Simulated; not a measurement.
# Preparing CdSe (P6_3mc) as a host crystal, part 2 of 2

Before any defect goes in: CdSe (P6_3mc) at rest, and how it screens a charge.

Plane-wave PAW DFT, r2SCAN; relaxation of the host's cell and atoms; PAW set soft_1 (the session's first sound run).

So far. Step 3 (Dielectric tensors of the host): The principal values of the electronic dielectric tensor are 8.02, 8.02 and 8.09. The principal values of the static dielectric tensor are 11.43, 11.43 and 12.09.

### Step 6. Defect free supercell relaxed from its symmetric sites

This cell, the one that will hold the defects, is built from the relaxed host. Its coarser k-points can move the atoms a little, so it is relaxed from the symmetric sites, as the reference for the test of stability.

This step: plane-wave PAW DFT, r2SCAN; relaxation of the defect-free supercell from its symmetric sites; PAW set soft_1.

File pristine.symmetric/input.yaml:

```yaml
crystal:
  lattice:
    - [13.02269516, 0.0, 0.0]
    - [-6.51134758, 11.2779848343, 0.0]
    - [0.0, 0.0, 14.1593269417]
  atoms:
    - { symbol: Cd, position: [0.1111111111, 0.2222222222, 2.8612e-05] }
    - { symbol: Cd, position: [0.2222222222, 0.1111111111, 0.250028612] }
    - { symbol: Se, position: [0.1111111111, 0.2222222222, 0.187971388] }
    - { symbol: Se, position: [0.2222222222, 0.1111111111, 0.437971388] }
    - { symbol: Cd, position: [0.1111111111, 0.2222222222, 0.500028612] }
    - { symbol: Cd, position: [0.2222222222, 0.1111111111, 0.7500286119] }
    - { symbol: Se, position: [0.1111111111, 0.2222222222, 0.687971388] }
    - { symbol: Se, position: [0.2222222222, 0.1111111111, 0.937971388] }
    - { symbol: Cd, position: [0.1111111111, 0.5555555556, 2.8612e-05] }
    - { symbol: Cd, position: [0.2222222222, 0.4444444444, 0.250028612] }
    - { symbol: Se, position: [0.1111111111, 0.5555555556, 0.187971388] }
    - { symbol: Se, position: [0.2222222222, 0.4444444444, 0.437971388] }
    - { symbol: Cd, position: [0.1111111111, 0.5555555556, 0.500028612] }
    - { symbol: Cd, position: [0.2222222222, 0.4444444444, 0.7500286119] }
    - { symbol: Se, position: [0.1111111111, 0.5555555556, 0.687971388] }
    - { symbol: Se, position: [0.2222222222, 0.4444444444, 0.937971388] }
    - { symbol: Cd, position: [0.1111111111, 0.8888888889, 2.8612e-05] }
    - { symbol: Cd, position: [0.2222222222, 0.7777777778, 0.250028612] }
    - { symbol: Se, position: [0.1111111111, 0.8888888889, 0.187971388] }
    - { symbol: Se, position: [0.2222222222, 0.7777777778, 0.437971388] }
    - { symbol: Cd, position: [0.1111111111, 0.8888888889, 0.500028612] }
    - { symbol: Cd, position: [0.2222222222, 0.7777777778, 0.7500286119] }
    - { symbol: Se, position: [0.1111111111, 0.8888888889, 0.687971388] }
    - { symbol: Se, position: [0.2222222222, 0.7777777778, 0.937971388] }
    - { symbol: Cd, position: [0.4444444444, 0.2222222222, 2.8612e-05] }
    - { symbol: Cd, position: [0.5555555556, 0.1111111111, 0.250028612] }
    - { symbol: Se, position: [0.4444444444, 0.2222222222, 0.187971388] }
    - { symbol: Se, position: [0.5555555556, 0.1111111111, 0.437971388] }
    - { symbol: Cd, position: [0.4444444444, 0.2222222222, 0.500028612] }
    - { symbol: Cd, position: [0.5555555556, 0.1111111111, 0.7500286119] }
    - { symbol: Se, position: [0.4444444444, 0.2222222222, 0.687971388] }
    - { symbol: Se, position: [0.5555555556, 0.1111111111, 0.937971388] }
    - { symbol: Cd, position: [0.4444444444, 0.5555555556, 2.8612e-05] }
    - { symbol: Cd, position: [0.5555555556, 0.4444444444, 0.250028612] }
    - { symbol: Se, position: [0.4444444444, 0.5555555556, 0.187971388] }
    - { symbol: Se, position: [0.5555555556, 0.4444444444, 0.437971388] }
    - { symbol: Cd, position: [0.4444444444, 0.5555555556, 0.500028612] }
    - { symbol: Cd, position: [0.5555555556, 0.4444444444, 0.7500286119] }
    - { symbol: Se, position: [0.4444444444, 0.5555555556, 0.687971388] }
    - { symbol: Se, position: [0.5555555556, 0.4444444444, 0.937971388] }
    - { symbol: Cd, position: [0.4444444444, 0.8888888889, 2.8612e-05] }
    - { symbol: Cd, position: [0.5555555556, 0.7777777778, 0.250028612] }
    - { symbol: Se, position: [0.4444444444, 0.8888888889, 0.187971388] }
    - { symbol: Se, position: [0.5555555556, 0.7777777778, 0.437971388] }
    - { symbol: Cd, position: [0.4444444444, 0.8888888889, 0.500028612] }
    - { symbol: Cd, position: [0.5555555556, 0.7777777778, 0.7500286119] }
    - { symbol: Se, position: [0.4444444444, 0.8888888889, 0.687971388] }
    - { symbol: Se, position: [0.5555555556, 0.7777777778, 0.937971388] }
    - { symbol: Cd, position: [0.7777777778, 0.2222222222, 2.8612e-05] }
    - { symbol: Cd, position: [0.8888888889, 0.1111111111, 0.250028612] }
    - { symbol: Se, position: [0.7777777778, 0.2222222222, 0.187971388] }
    - { symbol: Se, position: [0.8888888889, 0.1111111111, 0.437971388] }
    - { symbol: Cd, position: [0.7777777778, 0.2222222222, 0.500028612] }
    - { symbol: Cd, position: [0.8888888889, 0.1111111111, 0.7500286119] }
    - { symbol: Se, position: [0.7777777778, 0.2222222222, 0.687971388] }
    - { symbol: Se, position: [0.8888888889, 0.1111111111, 0.937971388] }
    - { symbol: Cd, position: [0.7777777778, 0.5555555556, 2.8612e-05] }
    - { symbol: Cd, position: [0.8888888889, 0.4444444444, 0.250028612] }
    - { symbol: Se, position: [0.7777777778, 0.5555555556, 0.187971388] }
    - { symbol: Se, position: [0.8888888889, 0.4444444444, 0.437971388] }
    - { symbol: Cd, position: [0.7777777778, 0.5555555556, 0.500028612] }
    - { symbol: Cd, position: [0.8888888889, 0.4444444444, 0.7500286119] }
    - { symbol: Se, position: [0.7777777778, 0.5555555556, 0.687971388] }
    - { symbol: Se, position: [0.8888888889, 0.4444444444, 0.937971388] }
    - { symbol: Cd, position: [0.7777777778, 0.8888888889, 2.8612e-05] }
    - { symbol: Cd, position: [0.8888888889, 0.7777777778, 0.250028612] }
    - { symbol: Se, position: [0.7777777778, 0.8888888889, 0.187971388] }
    - { symbol: Se, position: [0.8888888889, 0.7777777778, 0.437971388] }
    - { symbol: Cd, position: [0.7777777778, 0.8888888889, 0.500028612] }
    - { symbol: Cd, position: [0.8888888889, 0.7777777778, 0.7500286119] }
    - { symbol: Se, position: [0.7777777778, 0.8888888889, 0.687971388] }
    - { symbol: Se, position: [0.8888888889, 0.7777777778, 0.937971388] }
basis:
  ecutwfc: 500
  xc_grid: 2
hamiltonian:
  xc: r2scan
  pseudopotentials: { kind: paw, paw: { folder: soft_1 } }
kpoints:
  mp_grid: { grid: [1, 1, 1], shift: [0.25, 0.25, 0.25] }
scf:
  occupations: { method: fermi_dirac, width: 0.01 }
  max_iter: 80
output:
  forces: true
relax:
  f_tol: 0.01
  max_steps: 60
  escape_saddle: false
checkpoint:
  write: "../pristine.symmetric.run"
  compress: false
  write_wavefunctions: false
  write_every: 100000
```

The run is started by

```bash
dft run input.yaml --threads 32 --pin off --max-ram 56524MiB --backend cuda --events-out ev --progress --plain --runs-dir out --max-vram 78GiB
```

Log:

```text
[...]
Crystal: 72 atoms, lattice volume = 2079.577 Å³
Basis set: ecut = 500 eV, 52785 PW (Γ), exchange–correlation on 192×192×216 points (8 copies of the dense FFT grid, shifted against one another)
Bands: 778, of which v1, the nominal top of the filled ones, is band 648 counted from 1 (647 counted from 0)
[...]
k-points: 1
[...]
SCF iter   8: F=-494925.805737 eV  HF=-494925.805736 eV  |F-HF|=9.78e-7  |Δ(HF+E_count)|=   3.03e-5  Δρ=7.05e-6  dr2=1.26e-6  dr2_τ=4.65e-8  ethr=1.93e-10  ⟨swp⟩=2.0  Hψ=2551  notcnv=0
SCF 1 converged in 8 iterations: F = -494925.805737 eV  dr2 = 1.26e-6
[...]
relax step   1: F+E_penalty+E_count = -494925.80573694 eV  Δ(F+E_penalty+E_count) = +0.000e0 eV  max|allowed force component| = 1.756e-2 eV/Å  Δτ_max = 0.0000 Å  (8 SCF iters, dr2 threshold 2.50e-6 eV [...]
[...]
SCF iter   1: F=—  HF=-494925.676318 eV  |F-HF|=—  |Δ(HF+E_count)|=         —  Δρ=8.11e-4  dr2=1.21e-2  dr2_τ=2.15e-1  ethr=8.64e-7  ⟨swp⟩=2.0  Hψ=2057  notcnv=0  defer=99
automatic band count: iteration 1 solves 751 bands in place of 778: the levels show a gap, and the empty bands left out lie too high to hold charge; the band table lists the bands solved (type scf.n_e [...]
[...]
relax step   2: F+E_penalty+E_count = -494925.80912293 eV  Δ(F+E_penalty+E_count) = -3.386e-3 eV  max|allowed force component| = 2.615e-3 eV/Å  Δτ_max = 0.0074 Å  (8 SCF iters, accepted)
[...]
SCF 3 converged in 2 iterations: F = -494925.809123 eV  dr2 = 7.27e-9
SCF converged after 2 iterations
[...]
```

Wall time 4.4 s (1 × NVIDIA GB200 with 32 threads of Arm Neoverse V2, shared host); peak memory 1.6 GiB; 11 s of CPU time.

The steps of the relaxation:

| step | energy less that of the first step (eV) | largest force component (eV/Å) |
| --- | --- | --- |
| 1 | 0.0000 | 0.0176 |
| 2 | -0.0034 | 0.0026 |

From the first step to the last the energy fell by 0.003 eV, and the largest move was 0.008 Å (Cd61 and 34 other atoms alike).

### Step 7. Defect free supercell relaxed from displaced atoms

This step: plane-wave PAW DFT, r2SCAN; relaxation of the defect-free supercell from random displacements, a test of the host's stability; PAW set soft_1.

pristine.rattled/input.yaml, as its differences from pristine.symmetric/input.yaml of step 6:

```diff
@@ -93,6 +93,6 @@
   f_tol: 0.01
-  max_steps: 60
-  escape_saddle: false
+  max_steps: 120
+  random_displacement: { amplitude: 0.08, seed: 2477 }
 checkpoint:
-  write: "../pristine.symmetric.run"
+  write: "../pristine.rattled.run"
   compress: false
```

Log:

```text
[...]
Crystal: 72 atoms, lattice volume = 2079.577 Å³
Basis set: ecut = 500 eV, 52785 PW (Γ), exchange–correlation on 192×192×216 points (8 copies of the dense FFT grid, shifted against one another)
Bands: 778, of which v1, the nominal top of the filled ones, is band 648 counted from 1 (647 counted from 0)
[...]
k-points: 1
[...]
SCF 1 converged in 9 iterations: F = -494924.381902 eV  dr2 = 5.40e-7
[...]
relax step   1: F+E_penalty+E_count = -494924.38190204 eV  Δ(F+E_penalty+E_count) = +0.000e0 eV  max|allowed force component| = 1.057e0 eV/Å  Δτ_max = 0.0000 Å  (9 SCF iters, dr2 threshold 2.50e-6 eV, [...]
[...]
relax step   6: F+E_penalty+E_count = -494925.80903264 eV  Δ(F+E_penalty+E_count) = -5.574e-4 eV  max|allowed force component| = 6.851e-3 eV/Å  Δτ_max = 0.0134 Å  (8 SCF iters, accepted)
[...]
SCF 7 converged in 2 iterations: F = -494925.809033 eV  dr2 = 6.25e-9
SCF converged after 2 iterations
[...]
```

Run time: 9.9 s. Hardware: 1 × NVIDIA GB200 with 32 threads; peak memory 1.7 GiB.

The steps of the relaxation:

| step | energy less that of the first step (eV) | largest force component (eV/Å) |
| --- | --- | --- |
| 1 | 0.0000 | 1.0574 |
| 2 | -1.0400 | 0.6204 |
| 3 | -1.4262 | 0.0185 |
| 4 | -1.4262 | 0.0183 |
| 5 | -1.4266 | 0.0117 |
| 6 | -1.4271 | 0.0069 |

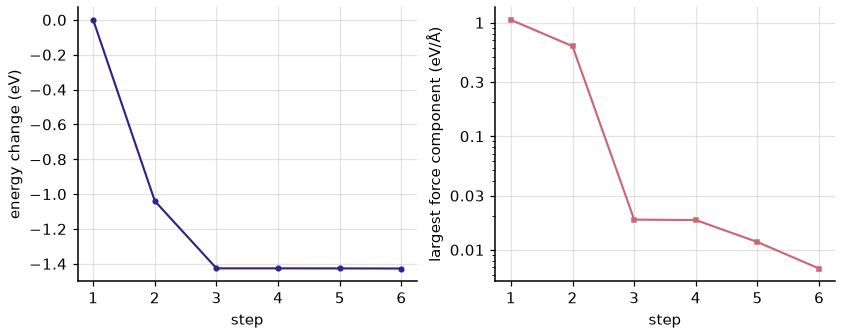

Energy and largest force along the relaxation.

The relaxation ends 20 meV an atom lower than the displaced start, with a largest force component of 0.0069 eV/Å.

### Step 8. Summary of results

```
primitive cell vectors, lengths                                      : 4.341, 4.341, 7.080 Å
electronic dielectric constant                                       : principal values (8.02, 8.02, 8.09)
static dielectric constant                                           : principal values (11.43, 11.43, 12.09)
gap on the k-mesh of the response run (PBEsol)                       : 0.48 eV
supercell relaxed in its symmetry less the displaced and relaxed one : 0.000 eV
energy an atom at one point at (¼, ¼, ¼) less that on the dense mesh : -0.014 eV
```

In words: Step 7: The energy fell by 1.427 eV from the randomly displaced start; against the sites as typed, Cd1 ends farthest off, by 0.01 Å, once the mean shift is taken out. The displaced cell ends within 0.01 eV of the symmetric one relaxed in its symmetry, so no lower structure shows in this supercell. The k-mesh can miss the band edges, so this gap is an upper bound at this level. All at zero temperature.

[Logs are printed without paths, hosts, clocks, repeated set-up lines and the standing remarks that a program may print on its own settings, such as how far it seeks lower states.]

[Hosts, paths, dates, database ids (printed as entryN), source tags and the programs' standing remarks are cut or masked in the printed files.]

[Runs of the host that timed out are not shown.]

[For some hosts the program warned that the k-mesh of the response run may be too coarse for force constants and the static dielectric constant; such warnings are not always shown.]

[The program warned that the k-mesh of a response run behind this text may be too coarse: force constants, and the static dielectric constant and all else formed from them, are not shown converged.]
